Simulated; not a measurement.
# Sn_Zn (+2) in a 72-atom cell of ZnO (P6_3mc), part 2 of 2

Wanted: the geometry of Sn_Zn at charge +2 in ZnO (P6_3mc), and the states that it brings. We take a cell of 72 host atoms with 1 Zn taken out and 1 Sn put in.

Plane-wave PAW DFT, r2SCAN; relaxation and single points of a defect supercell at fixed charge in a uniform background.

So far: The starting structure; Relaxing the atoms, r2SCAN.

## (2) Relaxing the atoms, r2SCAN (continued)

Level of this step: plane-wave PAW DFT, r2SCAN; relaxation of all atoms of a defect supercell at fixed charge in a uniform background; PAW set soft_1.

Relaxation path:

| step | energy less that of the first step (eV) | largest force component (eV/Å) |
| --- | --- | --- |
| 1 | 0.0000 | 2.0760 |
| 2 | -1.1067 | 0.8816 |
| 3 | -1.6223 | 0.5587 |
| 4 | -1.6861 | 0.0765 |
| 5 | -1.6875 | 0.0168 |

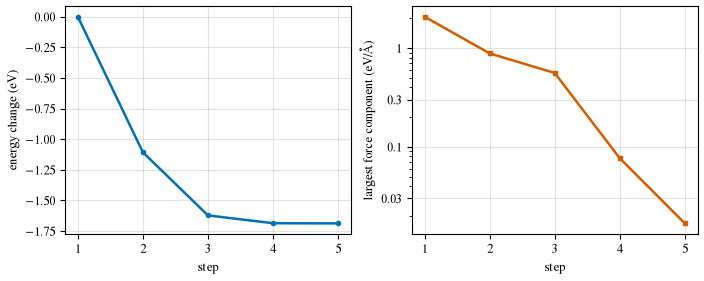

Energy and largest force along the relaxation.

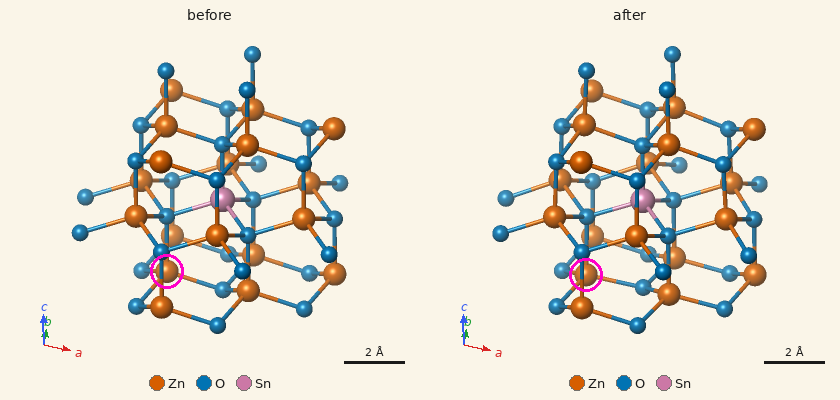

Before and after: the atoms that start within 5 Å of the centre. Zn9, which moves most, is ringed if it is among them.

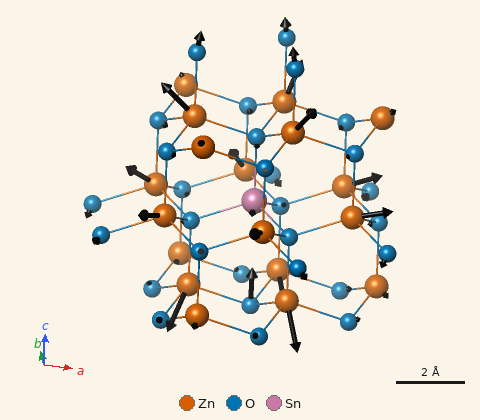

Displacements in the relaxation from the typed sites near the centre, exaggerated, the mean shift taken out; the longest in the cell stands for 0.12 Å.

The atoms that moved most (Å, from the sites as typed, ahead of the random displacement, the mean shift of all atoms taken out):

| atom | dx | dy | dz | length |
| --- | --- | --- | --- | --- |
| Zn9 | -0.037 | -0.026 | -0.111 | 0.120 |
| Zn33 | 0.042 | -0.024 | -0.109 | 0.120 |
| Zn41 | 0.003 | 0.044 | -0.111 | 0.119 |
| Zn37 | 0.074 | -0.043 | 0.078 | 0.116 |
| Zn45 | 0.004 | 0.079 | 0.079 | 0.111 |
| Zn13 | -0.066 | -0.043 | 0.078 | 0.111 |
| Zn14 | -0.087 | 0.029 | 0.019 | 0.093 |
| Zn46 | -0.067 | 0.061 | 0.020 | 0.093 |

The largest force component ends at 0.0168 eV/Å, within the tolerance of 0.02 eV/Å. The energy fell by 1.69 eV, counted from the randomly displaced start.

Neighbours of Sn38 at the end:

| atom | distance (Å) |
| --- | --- |
| O35 | 1.971 |
| O43 | 1.971 |
| O11 | 1.971 |
| O40 | 1.983 |
| O36 | 3.124 |
| Zn41 | 3.305 |
| Zn9 | 3.306 |
| Zn33 | 3.309 |
| Zn30 | 3.318 |
| Zn46 | 3.319 |
| Zn62 | 3.319 |
| Zn6 | 3.319 |
| Zn70 | 3.319 |
| Zn14 | 3.319 |
| Zn13 | 3.331 |
| Zn45 | 3.331 |

## (3) Levels and charges at this geometry

The relaxed structure is kept and the sampling changed to a 2×2×2 shifted mesh. This run also reports how far each state near the gap is spread.

The sampling is now a 2×2×2 shifted mesh.

Input file qp2.point/input.yaml:

```yaml
crystal:
  checkpoint: "../qp2.relax.run"
  host: checkpoint
total_charge: 2
basis:
  ecutwfc: 500
  xc_grid: 2
hamiltonian:
  xc: r2scan
  pseudopotentials: { kind: paw, paw: { folder: soft_1 } }
kpoints:
  mp_grid: { grid: [2, 2, 2], shift: [0.5, 0.5, 0.5] }
scf:
  occupations: { method: fermi_dirac, width: 0.01 }
  max_iter: 100
output:
  forces: true
  eigenvalues: true
  charged_corrections:
    epsilon: [5.3, 5.3, 5.34]
    static_epsilon: [10.07, 10.07, 10.93]
    defect_position: [0.444444, 0.555556, 0.500209]
  eigenstates: { localisation: true }
  populations: true
  band_densities: [{ bands: [v1, v1] }, { bands: [c1, c1] }]
  write_density: true
  write_potential: true
  volumetric_format: npy
checkpoint:
  read: "../qp2.relax.run"
  write: "../qp2.point.run"
  compress: false
  write_wavefunctions: false
  write_every: 100000
```

Started as:

```bash
$ dft run input.yaml --threads 4 --pin off --max-ram 15073MiB --backend cpu --events-out ev --progress --plain --runs-dir out
```

Numbers of over 12 decimals in the logs are rounded to 6 here.

The program printed:

```text
[...]
crystal.checkpoint: the structure is that of <dir>, a `relax` run, at its step 5: its result, under r2scan at a charge of 2 e; 72 atoms read, 0 with a starting moment; crystal.structure_sha256 for this input is
[...]
Crystal: 72 atoms, lattice volume = 850.248 Å³
Basis set: ecut = 500 eV, 21561 PW (Γ), exchange–correlation on 144×144×160 points (8 copies of the dense FFT grid, shifted against one another)
Bands: 396, of which v1, the nominal top of the filled ones, is band 324 counted from 1 (323 counted from 0)
Symmetry: 1 space group operations
[...]
k-points: 4 of 8 (time reversal used)
[...]
Stability of the state it starts from, as read at its close in the unpolarized treatment: not read negative (Ritz values of 1 − χ₀K, real part plus size of imaginary part, from 1.1 to 1.3, by its mixing steps under no symmetry)
[...]
SCF iter   7: F=-142946.615973 eV  HF=-142946.615973 eV  |F-HF|=4.60e-8  |Δ(HF+E_count)|=   4.66e-9  Δρ=3.15e-6  dr2=6.62e-8  dr2_τ=5.75e-9  ethr=1.54e-11  ⟨swp⟩=9.5  Hψ=12408  notcnv=0
SCF 1 converged in 7 iterations: F = -142946.615973 eV  dr2 = 6.62e-8
[...]
SCF converged after 7 iterations
Free energy (F): -142946.615973 eV
[...]
Internal energy: -142946.615973 eV  (E = F + TS)
E sigma→0 (E₀):  -142946.615973 eV
Fermi energy:    7.991380 eV
[...]
--- Forces (eV/Å), atoms counted from 1 ---
  atom   1  Zn    -0.01278569     0.00909271     0.01419562
  atom   2  Zn     0.00967627    -0.00782646     0.00759533
  [... 8 atoms left out ...]
  atom  11  O      0.01509590     0.03525321    -0.00589585
  [... 1 atom left out ...]
  atom  13  Zn    -0.00550181     0.00531722     0.00339883
  [... 21 atoms left out ...]
  atom  35  O     -0.00306436     0.00137970    -0.00267382
  atom  36  O     -0.00216618     0.00284412     0.01681362
  [... 1 atom left out ...]
  atom  38  Sn    -0.00405583     0.00019631    -0.00518755
  [... 1 atom left out ...]
  atom  40  O      0.00635531    -0.00426638    -0.01946284
  [... 2 atoms left out ...]
  atom  43  O     -0.02073860    -0.03037332    -0.00747144
  [... 1 atom left out ...]
  atom  45  Zn    -0.00748868    -0.00045747     0.00383562
  atom  46  Zn     0.00642176    -0.00259116     0.00767551
  [... 23 atoms left out ...]
  atom  70  Zn     0.01599041    -0.00158143     0.01653320
  [... 2 atoms left out ...]
  max |Σ_I F_I| component: 1.58e-2 eV/Å
[...]
F Makov-Payne    = n/a  (the rows are of the electrons' constant alone; dft place-levels tells what screens the charge)
[...]
--- Band table (eV) ---
[...]
[... further k-points left out ...]
--- Löwdin populations: 72 sites ---
  site symbol       q [e]
     0     Zn     10.5066
     1     Zn     10.5120
  [... 8 atoms left out ...]
    10      O      7.0882
  [... 1 atom left out ...]
    12     Zn     10.5108
  [... 21 atoms left out ...]
    34      O      7.0887
    35      O      7.2914
  [... 1 atom left out ...]
    37     Sn     12.3457
  [... 1 atom left out ...]
    39      O      7.0901
  [... 2 atoms left out ...]
    42      O      7.0882
  [... 1 atom left out ...]
    44     Zn     10.5108
    45     Zn     10.5086
  [... 23 atoms left out ...]
    69     Zn     10.5080
  [... 2 atoms left out ...]
  spilling = 0.008834 (of n_electrons = 648.000000)
--- Band densities, each state counted as filled ---
  window                                       electrons  max residual (eV)  cut levels
  bands: [v1, v1]                               2.000000             1.8e-9           0
  bands: [c1, c1]                               2.000000             1.4e-4           0
```

The job ended after 3.4 min (4 threads of Arm Neoverse V1, shared host; peak memory 7.4 GiB).

The column dr2 measures how far the density is from self-consistency, as an energy; F and HF (Harris–Foulkes) agree once it is small.

Under r2SCAN at a 2×2×2 shifted mesh the largest force component on this structure is 0.04 eV/Å.

States next to the filling edge at the first k-point, on the run's own zero (eigenstates.tsv). The participation number counts the atoms that a state is spread over, of 72; bands count from 0.

| spin | band | energy (eV) | occupation | participation | largest share on | share |
| --- | --- | --- | --- | --- | --- | --- |
| both | 318 | 6.675 | 2.00 | 49.1 | O4 | 0.05 |
| both | 319 | 6.742 | 2.00 | 48.5 | O23 | 0.04 |
| both | 320 | 6.754 | 2.00 | 46.8 | O31 | 0.04 |
| both | 321 | 6.768 | 2.00 | 48.2 | O39 | 0.04 |
| both | 322 | 6.894 | 2.00 | 52.6 | O20 | 0.03 |
| both | 323 | 6.990 | 2.00 | 45.4 | O55 | 0.04 |
| both | 324 | 9.318 | 0.00 | 22.9 | Sn38 | 0.14 |
| both | 325 | 10.131 | 0.00 | 48.9 | Sn38 | 0.07 |
| both | 326 | 10.612 | 0.00 | 58.8 | O19 | 0.03 |
| both | 327 | 10.759 | 0.00 | 58.4 | Zn34 | 0.04 |
| both | 328 | 11.281 | 0.00 | 55.8 | O55 | 0.03 |

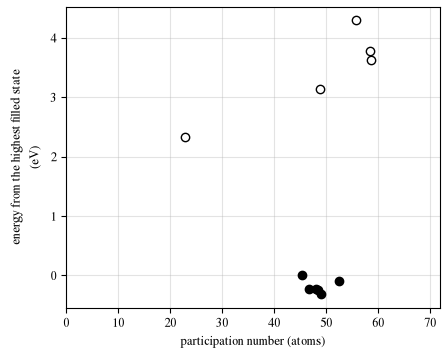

States next to the filling edge at the first k-point: energy against spread. Filled marks are occupied, open marks empty.

Under r2SCAN at the first k-point of a 2×2×2 shifted mesh, the highest filled state is spread over 45 of 72 atoms, and the lowest empty one, 2.33 eV above it, is spread over 23 of 72 atoms.

Löwdin populations of the atoms near the centre, and their excess over far atoms of the same element, which can also hold differences between inequivalent host sites (the log counts sites from 0):

| atom | distance from the centre (Å) | electrons | excess |
| --- | --- | --- | --- |
| Sn38 | 0.03 | 12.346 | - |
| O40 | 1.95 | 7.090 | -0.214 |
| O43 | 1.97 | 7.088 | -0.216 |
| O35 | 1.98 | 7.089 | -0.216 |
| O11 | 1.98 | 7.088 | -0.216 |
| O36 | 3.15 | 7.291 | -0.013 |
| Zn45 | 3.30 | 10.511 | -0.001 |
| Zn13 | 3.31 | 10.511 | -0.001 |

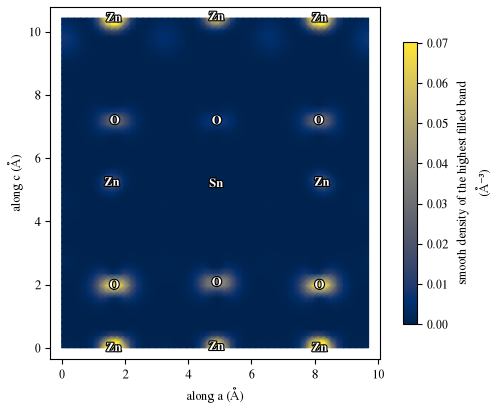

Smooth density of the highest filled band in the ac plane at fractional y = 0.556, through the centre, with atoms of Zn and O and Sn within 0.45 Å of it.

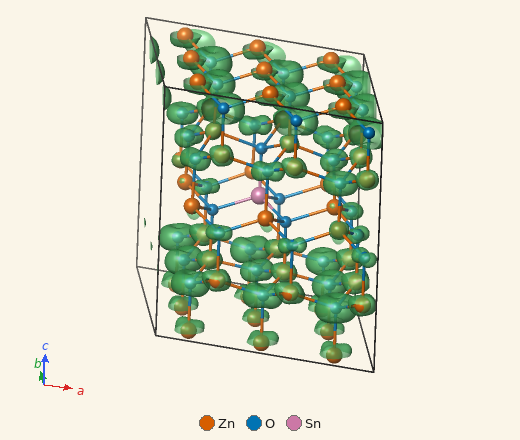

Surface of smooth density of the highest filled band = 0.0088 Å⁻³, which holds about 70 % of the integral of its size.

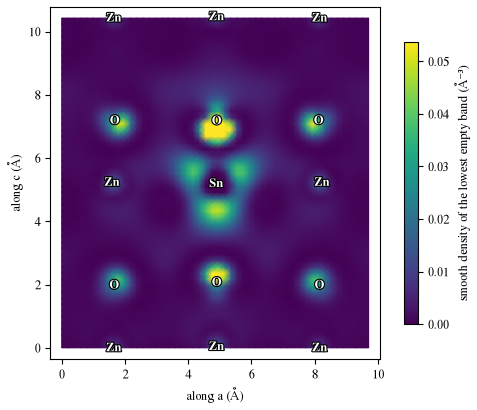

Smooth density of the lowest empty band in the ac plane at fractional y = 0.556, through the centre, with atoms of Zn and O and Sn within 0.45 Å of it.

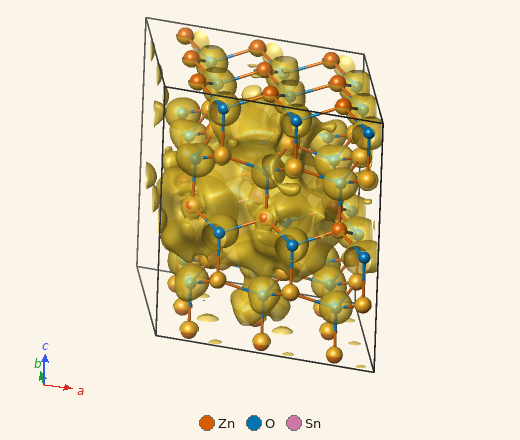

Surface of smooth density of the lowest empty band = 0.002 Å⁻³, which holds about 70 % of the integral of its size.

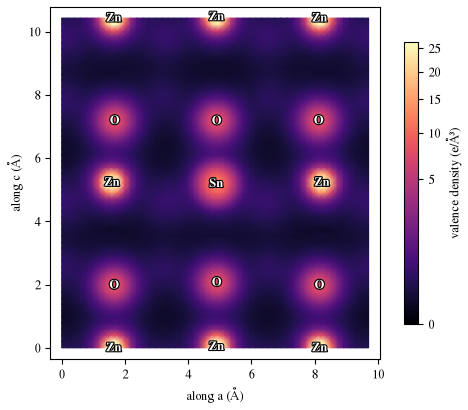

Valence density in the ac plane at fractional y = 0.556, through the centre, with atoms of Zn and O and Sn within 0.45 Å of it. It is the smooth field of the valence electrons, not physical close to the nuclei. The colour scale is stretched toward low values.

From the caveats of place-levels on the r2SCAN run of this state at a 2×2×2 shifted mesh, each cut to its opening words:

- charge +2: it parts from the run at its places by a charge that spreads by about 2.2 Å along one vector (1.5 Å or more is wide), by its potential at epsilon [5.3, 5.3, [...]
- charge +2: its displacements don't fall off away from the defect: farther atoms stand 0.019 Å off the host's places

## (4) Outcome

| Property | Result |
| --- | --- |
| charge | +2 |
| total moment | none, the run has no spin polarisation |
| energy gained in the first finished relaxation of this state as set up | 1.69 eV, from the randomly displaced start |
| largest displacement from the ideal sites | 0.12 Å |
| neighbours of Sn38 | O 1.97, O 1.97, O 1.97, O 1.98, O 3.12, Zn 3.31, Zn 3.31, Zn 3.31, Zn 3.32, Zn 3.32, Zn 3.32, Zn 3.32, Zn 3.32, Zn 3.32 Å |
| move of Sn38 off its site | 0.02 Å |
| highest filled state at the first k-point | spread over 45 of 72 atoms |
| lowest empty state at the first k-point | 2.33 eV above it, spread over 23 of 72 atoms |

What this shows: At charge +2 the cell relaxes by 1.69 eV from its start (a figure that depends in part on that start) in its first finished relaxation; after the last one (r2SCAN) atoms stand up to 0.12 Å from the ideal sites; at the first k-point the highest filled state is spread over 45 of 72 atoms and the lowest empty one lies 2.33 eV above it. place-levels (r2SCAN) holds charge +2 at 0 μB, and puts (+2/+1) at 1.34 eV above the valence top, with a gap of 1.23 eV. The energy fell by 1.687 eV from the randomly displaced start; against the sites as typed, Zn9 ends farthest off, by 0.12 Å, once the mean shift is taken out. Against a neutral run at the same places, place-levels reads the difference in charge as wide (2.22 Å where it is widest against the cell, wide from 1.46 Å); the carrier so read can be that of either run. Keep in mind: r2SCAN makes the gap too small and tends to spread out bound carriers; spin–orbit coupling, which can matter with heavy atoms, is left out.

[Logs are printed without paths, hosts, clocks, repeated set-up lines and the standing remarks that a program may print on its own settings, such as how far it seeks lower states.]

[Hosts, paths, dates, database ids (printed as entryN), source tags and the programs' standing remarks are cut or masked in the printed files.]

[A defect's name tells the site on which it was built; relaxed atoms can leave that site.]

[For some hosts the program warned that the k-mesh of the response run may be too coarse for force constants and the static dielectric constant; such warnings are not shown here.]
